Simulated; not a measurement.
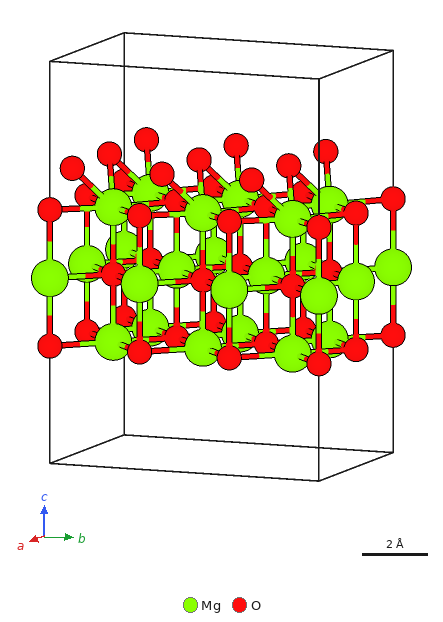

The input geometry (ball-and-stick view of the 2 × 3 repeat of the cell, with the vacuum cut short, seen slightly off an axis). An atom can appear more than once, as a periodic image.

Geometry relaxation, with input and output: Mg₃O₄ (part 1 of 4)

System: Mg₃O₄ (slab, 7 atoms in the cell).
Method: DFT PBE, scalar-relativistic, plane waves, PAW, PAW set soft_1, spin-polarised.

The structure derives from an entry of the Crystallography Open Database. The input holds or restrains some coordinates. Forces given for the steps count only the free coordinates.

### Input file
```yaml
crystal:
  lattice:
    - [3.0085896345, 0.0, 0.0]
    - [0.0, 3.0085896345, 0.0]
    - [0.0, 0.0, 19.7799623498]
  atoms:
    - { symbol: Mg, position: [0.5, 0.5, 0.2022248541] }
    - { symbol: O, position: [0.0, 0.0, 0.2022248541] }
    - { symbol: Mg, position: [0.0, 0.0, 0.3100331121] }
    - { symbol: O, position: [0.5, 0.5, 0.3095409237] }
    - { symbol: Mg, position: [0.5, 0.5, 0.4161289127] }
    - { symbol: O, position: [0.0, 0.0, 0.4186035445] }
    - { symbol: O, position: [0.0, 0.25, 0.4867492954], spin: 2.0 }
basis:
  ecutwfc: 420
kpoints:
  mp_grid: { grid: [9, 9, 1] }
hamiltonian:
  xc: pbe
  pseudopotentials: { kind: paw, paw: { folder: soft_1 } }
scf:
  occupations: { method: gaussian, width: 0.05 }
output:
  forces: true
  eigenvalues: true
  populations: true
  write_density: true
  write_potential: true
  elf: true
  volumetric_format: npy
magnetization:
  spin_polarized: true
relax:
  adjacent_minimum: "off"
  f_tol: 0.025
  max_steps: 16
  constraints: [{ sites: [0, 1, 2, 3, 4, 5] }, { sites: [6], fix: xy }]
efield:
  axis: 3
  dipole_correction: true
  ramp_width: 0.04
```

Machine: 2 threads of Intel Xeon (Sapphire Rapids), 64 GiB of memory available, shared host.

Launched with:
```bash
dft run input.yaml --threads 2 --pin off --max-ram 6144MiB --backend cpu --events-out ev --progress --plain --runs-dir out
```

### Output
```
Engine: dft, x86_64-unknown-linux-gnu
Pseudopotentials: kind: paw
Pseudopotential: Mg, paw, valence charge 10, recommended cutoff 420 eV (normal), [file]
Pseudopotential: O, paw, valence charge 6, recommended cutoff 420 eV (normal), [file]
Functional definition: PBE
  parameter kappa = 0.804
  parameter beta = 0.06672455060314922
  exchange = pbe_x(kappa = kappa, mu = beta*pi^2/3)
  correlation = pbe_c(beta = beta)
Crystal: 7 atoms, lattice volume = 179.041 Å³
Basis set: ecut = 420 eV, 3443 PW (Γ), exchange–correlation on 48×48×270 points (8 copies of the dense FFT grid, shifted against one another)
Bands: 35, of which v1, the nominal top of the filled ones, is band 27 counted from 1 (26 counted from 0)
Symmetry: 2 space group operations
k-points: 25 of 81 (time reversal used)
Non-local potential: Mg, projectors of the file, l = 0: 3, l = 1: 2, l = 2: 1
Non-local potential: O, projectors of the file, l = 0: 2, l = 1: 2, l = 2: 1
PAW form: soft (Blöchl's): semilocal exchange-correlation on the pseudo side does not see the compensation charge
PAW one-centre angular grid: Mg, 110 points (default); XC on 64 Gauss nodes
PAW one-centre angular grid: O, 110 points (default); XC on 64 Gauss nodes
Initial density: superposition of atomic densities (neutral atoms: chi_scale 0, normalization atom)
Starting moments: Σ|m| = 2 μB on 1 of 7 sites
Initial wavefunctions: pseudopotential atomic-orbital guess
Functional: x = pbe(κ = 0.804, μ = 0.2195149727645171), c = pbe(β = 0.06672455060314922)
SCF iter   1: F=—  HF=-8048.555746 eV  |F-HF|=—  |Δ(HF+E_count)|=         —  Δρ=7.27e-2 (↑5.71e-2 ↓7.27e-2)  dr2=1.74e1  dr2_m=2.76e0  M=0.000 μB ∫|m|=0.470 μB  β_m=0.30  ethr=3.10e-3  p=0.000 e·Å  D=1.81e-6 V/Å  ΔV_dip=-0.00 eV  dr2_dipole=4.08e-1  V_vac-E_F(+/−)=7.77/7.77 eV  ⟨swp⟩=10.2  Hψ=9414  notcnv=0
efield: sawtooth ramp at fractional position 0.8245 (placed from the atoms, in the widest stretch of the axis that holds none; the zero of the levels goes with the place), width 0.0400; the density the first Hamiltonian is built on has a dipole p = 0.000 e·Å; the dipole correction subtracts the counter field D = 1.81e-6 V/Å, which shifts the + side's vacuum level by -0.00 eV against the − side's; the planar-averaged density in the ramp window peaks in size at 1.2e-5 e/Å³
preconditioner: auto → Resta (q_TF=auto, 2.234 Å⁻¹)  ε∞=1.9  [insulator: Δε(μ)=1.117 eV  Ē_g=16.061 eV  σ=0.050 eV  W_gap=1.00  n_scr=34 (ndim 8)  ℏωp=15.2 eV  f_vac=0.560  D(μ)=0.00/eV (n_scr^D=0)  ε∞_Penn≈1.9  vacuum switching on, ρ_ref=1.9e-2 e/Å³]
spin=Collinear: Resta preconditioning applied to the charge; magnetization (m = ρ↑ − ρ↓) channel mixes plain (no charge-response kernel on spin).
SCF iter   2: F=—  HF=-8044.725540 eV  |F-HF|=—  |Δ(HF+E_count)|=    3.83e0  Δρ=3.98e-2 (↑3.45e-2 ↓3.98e-2)  dr2=2.85e0  dr2_m=1.49e0  M=0.000 μB ∫|m|=0.381 μB  β_m=0.30  ethr=3.10e-3  p=-0.165 e·Å  D=-1.66e-1 V/Å  ΔV_dip=3.29 eV  dr2_dipole=1.20e-1  V_vac-E_F(+/−)=7.55/4.26 eV  ⟨swp⟩=3.3  Hψ=3678  notcnv=0  defer=125  κ⁻¹=1.0e0(r=1)
SCF iter   3: F=—  HF=-8044.382430 eV  |F-HF|=—  |Δ(HF+E_count)|=   3.43e-1  Δρ=2.60e-2 (↑2.60e-2 ↓2.01e-2)  dr2=8.99e-1  dr2_m=6.27e-1  M=0.124 μB ∫|m|=0.384 μB  β_m=0.30  ethr=3.10e-3  p=-0.295 e·Å  D=-2.98e-1 V/Å  ΔV_dip=5.89 eV  dr2_dipole=2.36e-1  V_vac-E_F(+/−)=7.79/1.90 eV  ⟨swp⟩=4.6  Hψ=3675  notcnv=0  defer=134  κ⁻¹=1.2e-1(r=2)
SCF iter   4: F=—  HF=-8044.485059 eV  |F-HF|=—  |Δ(HF+E_count)|=   1.03e-1  Δρ=2.17e-2 (↑1.91e-2 ↓2.17e-2)  dr2=4.90e-1  dr2_m=4.90e-1  M=0.000 μB ∫|m|=0.255 μB  β_m=0.30  ethr=1.66e-3  p=-0.228 e·Å  D=-2.30e-1 V/Å  ΔV_dip=4.56 eV  dr2_dipole=6.44e-2  V_vac-E_F(+/−)=7.46/2.90 eV  ⟨swp⟩=3.0  Hψ=2405  notcnv=0  defer=127  κ⁻¹=1.4e-2(r=3)
SCF iter   5: F=—  HF=-8044.503915 eV  |F-HF|=—  |Δ(HF+E_count)|=   1.89e-2  Δρ=1.38e-2 (↑1.24e-2 ↓1.38e-2)  dr2=1.09e-1  dr2_m=2.69e-1  M=0.000 μB ∫|m|=0.206 μB  β_m=0.30  ethr=9.07e-4  p=-0.249 e·Å  D=-2.51e-1 V/Å  ΔV_dip=4.97 eV  dr2_dipole=4.62e-2  V_vac-E_F(+/−)=7.37/2.40 eV  ⟨swp⟩=3.4  Hψ=2753  notcnv=0  defer=143  κ⁻¹=3.0e-3(r=4)
SCF iter   6: F=—  HF=-8044.543885 eV  |F-HF|=—  |Δ(HF+E_count)|=   4.00e-2  Δρ=1.03e-2 (↑9.08e-3 ↓1.03e-2)  dr2=5.18e-2  dr2_m=1.52e-1  M=0.000 μB ∫|m|=0.166 μB  β_m=0.30  ethr=2.02e-4  p=-0.272 e·Å  D=-2.75e-1 V/Å  ΔV_dip=5.44 eV  dr2_dipole=2.74e-2  V_vac-E_F(+/−)=7.50/2.06 eV  ⟨swp⟩=3.4  Hψ=2537  notcnv=0  defer=155  κ⁻¹=1.8e-4(r=5)
SCF iter   7: F=—  HF=-8044.566780 eV  |F-HF|=—  |Δ(HF+E_count)|=   2.29e-2  Δρ=7.00e-3 (↑7.00e-3 ↓6.07e-3)  dr2=1.42e-2  dr2_m=6.95e-2  M=0.039 μB ∫|m|=0.154 μB  β_m=0.30  ethr=9.59e-5  p=-0.308 e·Å  D=-3.11e-1 V/Å  ΔV_dip=6.16 eV  dr2_dipole=9.19e-3  V_vac-E_F(+/−)=7.66/1.50 eV  ⟨swp⟩=4.5  Hψ=2555  notcnv=0  defer=156  κ⁻¹=3.3e-5(r=6)
SCF iter   8: F=—  HF=-8044.579897 eV  |F-HF|=—  |Δ(HF+E_count)|=   1.31e-2  Δρ=5.34e-3 (↑5.34e-3 ↓5.24e-3)  dr2=4.08e-4  dr2_m=4.59e-2  M=0.025 μB ∫|m|=0.122 μB  β_m=0.30  ethr=2.63e-5  p=-0.299 e·Å  D=-3.02e-1 V/Å  ΔV_dip=5.98 eV  dr2_dipole=1.54e-4  V_vac-E_F(+/−)=7.69/1.71 eV  ⟨swp⟩=2.8  Hψ=2726  notcnv=0  defer=137  κ⁻¹=1.5e-5(r=7)
SCF iter   9: F=—  HF=-8044.588772 eV  |F-HF|=—  |Δ(HF+E_count)|=   8.87e-3  Δρ=4.50e-3 (↑4.06e-3 ↓4.50e-3)  dr2=3.31e-3  dr2_m=3.00e-2  M=0.016 μB ∫|m|=0.097 μB  β_m=0.34  ethr=7.55e-7  p=-0.294 e·Å  D=-2.97e-1 V/Å  ΔV_dip=5.88 eV  dr2_dipole=2.06e-3  V_vac-E_F(+/−)=7.71/1.84 eV  ⟨swp⟩=3.1  Hψ=3192  notcnv=0  defer=137
Mixer restart at iter 9: flushing history
spin-set hold released at iteration 9 (site moments contracting): the magnetisation degrees of freedom join the quasi-Newton model from the next iteration; the mixer history was flushed
SCF iter  10: F=—  HF=-8044.594848 eV  |F-HF|=—  |Δ(HF+E_count)|=   6.08e-3  Δρ=3.26e-3 (↑3.26e-3 ↓2.70e-3)  dr2=1.95e-3  dr2_m=1.45e-2  M=0.025 μB ∫|m|=0.085 μB  β_m=0.40  ethr=7.55e-7  p=-0.305 e·Å  D=-3.08e-1 V/Å  ΔV_dip=6.10 eV  dr2_dipole=9.46e-4  V_vac-E_F(+/−)=7.75/1.66 eV  ⟨swp⟩=3.2  Hψ=3210  notcnv=0  defer=137  κ⁻¹=1.0e0(r=1)
density mixer auto → broyden: gapped, with many states about μ (density of states about μ 0.59 of a free-electron gas's, 34 screened modes)
SCF iter  11: F=—  HF=-8044.598023 eV  |F-HF|=—  |Δ(HF+E_count)|=   3.17e-3  Δρ=2.56e-3 (↑2.03e-3 ↓2.56e-3)  dr2=2.59e-3  dr2_m=8.62e-3  M=0.015 μB ∫|m|=0.064 μB  β_m=0.30  ethr=7.55e-7  p=-0.298 e·Å  D=-3.01e-1 V/Å  ΔV_dip=5.95 eV  dr2_dipole=1.52e-3  V_vac-E_F(+/−)=7.76/1.81 eV  ⟨swp⟩=2.6  Hψ=3037  notcnv=0  defer=136  κ⁻¹=1.1e-1(r=2)
SCF iter  12: F=—  HF=-8044.602011 eV  |F-HF|=—  |Δ(HF+E_count)|=   3.99e-3  Δρ=4.39e-4 (↑4.15e-4 ↓4.39e-4)  dr2=8.83e-4  dr2_m=2.67e-4  M=0.021 μB ∫|m|=0.033 μB  β_m=0.30  ethr=7.55e-7  p=-0.306 e·Å  D=-3.09e-1 V/Å  ΔV_dip=6.11 eV  dr2_dipole=5.64e-4  V_vac-E_F(+/−)=7.83/1.71 eV  ⟨swp⟩=3.2  Hψ=3492  notcnv=0  defer=136  κ⁻¹=4.7e-4(r=3)
SCF iter  13: F=—  HF=-8044.602852 eV  |F-HF|=—  |Δ(HF+E_count)|=   8.41e-4  Δρ=7.06e-4 (↑2.60e-4 ↓7.06e-4)  dr2=7.31e-3  dr2_m=1.74e-4  M=0.007 μB ∫|m|=0.014 μB  β_m=0.30  ethr=7.55e-7  p=-0.299 e·Å  D=-3.02e-1 V/Å  ΔV_dip=5.98 eV  dr2_dipole=4.62e-3  V_vac-E_F(+/−)=7.80/1.82 eV  ⟨swp⟩=2.1  Hψ=2492  notcnv=0  defer=136  κ⁻¹=2.6e-4(r=4)
SCF iter  14: F=—  HF=-8044.602467 eV  |F-HF|=—  |Δ(HF+E_count)|=   3.85e-4  Δρ=3.68e-4 (↑2.06e-4 ↓3.68e-4)  dr2=1.78e-3  dr2_m=7.46e-5  M=0.012 μB ∫|m|=0.018 μB  β_m=1.20  ethr=7.55e-7  p=-0.301 e·Å  D=-3.05e-1 V/Å  ΔV_dip=6.03 eV  dr2_dipole=1.13e-3  V_vac-E_F(+/−)=7.82/1.79 eV  ⟨swp⟩=1.2  Hψ=1762  notcnv=0  defer=136  κ⁻¹=7.6e-5(r=5)
SCF iter  15: F=—  HF=-8044.602439 eV  |F-HF|=—  |Δ(HF+E_count)|=   2.86e-5  Δρ=5.29e-5 (↑2.39e-5 ↓5.29e-5)  dr2=1.85e-5  dr2_m=2.08e-6  M=0.014 μB ∫|m|=0.016 μB  β_m=1.20  ethr=7.55e-7  p=-0.304 e·Å  D=-3.07e-1 V/Å  ΔV_dip=6.07 eV  dr2_dipole=1.20e-5  V_vac-E_F(+/−)=7.83/1.76 eV  ⟨swp⟩=2.0  Hψ=2390  notcnv=0  defer=136  κ⁻¹=3.1e-6(r=6)
SCF iter  16: F=—  HF=-8044.602439 eV  |F-HF|=—  |Δ(HF+E_count)|=   5.75e-7  Δρ=1.14e-5 (↑1.14e-5 ↓8.03e-6)  dr2=1.68e-7  dr2_m=1.05e-7  M=0.014 μB ∫|m|=0.016 μB  β_m=1.20  ethr=2.89e-8  p=-0.304 e·Å  D=-3.07e-1 V/Å  ΔV_dip=6.07 eV  dr2_dipole=7.37e-10  V_vac-E_F(+/−)=7.83/1.75 eV  ⟨swp⟩=26.3  Hψ=19055  notcnv=0  κ⁻¹=3.1e-6(r=7)
SCF iter  17: F=—  HF=-8044.602441 eV  |F-HF|=—  |Δ(HF+E_count)|=   1.68e-6  Δρ=1.91e-5 (↑7.17e-6 ↓1.91e-5)  dr2=6.41e-6  dr2_m=7.13e-8  M=0.014 μB ∫|m|=0.016 μB  β_m=1.20  ethr=3.11e-10  p=-0.304 e·Å  D=-3.07e-1 V/Å  ΔV_dip=6.08 eV  dr2_dipole=4.12e-6  V_vac-E_F(+/−)=7.83/1.75 eV  ⟨swp⟩=14.0  Hψ=13655  notcnv=0  κ⁻¹=4.3e-7(r=8)
SCF iter  18: F=—  HF=-8044.602441 eV  |F-HF|=—  |Δ(HF+E_count)|=   1.53e-8  Δρ=1.39e-5 (↑2.47e-6 ↓1.39e-5)  dr2=2.21e-6  dr2_m=7.50e-8  M=0.014 μB ∫|m|=0.016 μB  β_m=1.20  ethr=3.11e-10  p=-0.304 e·Å  D=-3.07e-1 V/Å  ΔV_dip=6.08 eV  dr2_dipole=1.42e-6  V_vac-E_F(+/−)=7.83/1.75 eV  ⟨swp⟩=12.6  Hψ=12492  notcnv=0  κ⁻¹=1.5e-7(r=8)
SCF iter  19: F=—  HF=-8044.602441 eV  |F-HF|=—  |Δ(HF+E_count)|=   5.04e-8  Δρ=4.03e-6 (↑2.06e-6 ↓4.03e-6)  dr2=4.71e-8  dr2_m=1.44e-8  M=0.014 μB ∫|m|=0.016 μB  β_m=1.20  ethr=3.11e-10  p=-0.304 e·Å  D=-3.07e-1 V/Å  ΔV_dip=6.07 eV  dr2_dipole=2.96e-8  V_vac-E_F(+/−)=7.83/1.75 eV  ⟨swp⟩=12.2  Hψ=12186  notcnv=0  κ⁻¹=2.1e-8(r=8)
SCF iter  20: F=-8044.602441 eV  HF=-8044.602441 eV  |F-HF|=2.39e-9  |Δ(HF+E_count)|=   2.67e-8  Δρ=8.09e-7 (↑4.65e-7 ↓8.09e-7)  dr2=1.82e-9  dr2_m=4.95e-10  M=0.014 μB ∫|m|=0.016 μB  ethr=8.72e-11  p=-0.304 e·Å  D=-3.07e-1 V/Å  ΔV_dip=6.07 eV  dr2_dipole=8.44e-10  V_vac-E_F(+/−)=7.83/1.75 eV  ⟨swp⟩=10.6  Hψ=10773  notcnv=0
WARN: efield: at this solve's end the planar-averaged density reaches 1.39e-5 e/Å³ inside the ramp window [0.7739, 0.9150] (bound 1e-5 e/Å³), and -1.23e-5 e/Å³ on another of its planes; the window's nearer edge stands 5.68 Å from this solve's nearest atom along the axis. Its work functions, free energy, forces, stress, dipole, levels and responses can be off, and this figure does not tell by how much. A short vacuum, a low `basis.ecutwfc` or `basis.ecutrho_ratio` and negative occupations (`scf.occupations.method`) can put density there. See the manual's quickstart, § The vacuum guard
SCF 1 converged in 20 iterations: F = -8044.602441 eV  dr2 = 1.82e-9
  greatest PAW one-centre occupation: 1.000 electrons in one spin orbital (limit 2), on the Mg atom at site 2 (counted from 0), in its partial waves of l = 0
relax step   1: F+E_penalty+E_count = -8044.60244074 eV  Δ(F+E_penalty+E_count) = +0.000e0 eV  max|allowed force component| = 1.036e0 eV/Å  Δτ_max = 0.0000 Å  (20 SCF iters, dr2 threshold 1.56e-5 eV, accepted)
Initial density: handed on by an earlier stage of this run
Starting moments: Σ|m| = 2 μB on 1 of 7 sites; this step starts from the density that it was given
Initial wavefunctions: those handed on with the density
iter 1 solved again at ethr=4.25e-5 eV; its pass at ethr=3.10e-3 eV (dr2=2.30e-2 eV) is discarded
```

The PBE relaxation behind this (7 atoms in its input) took 1.9 min on 2 threads of Intel Xeon Platinum 8488C (Sapphire Rapids). The machine was shared with other jobs. The program was a development build.
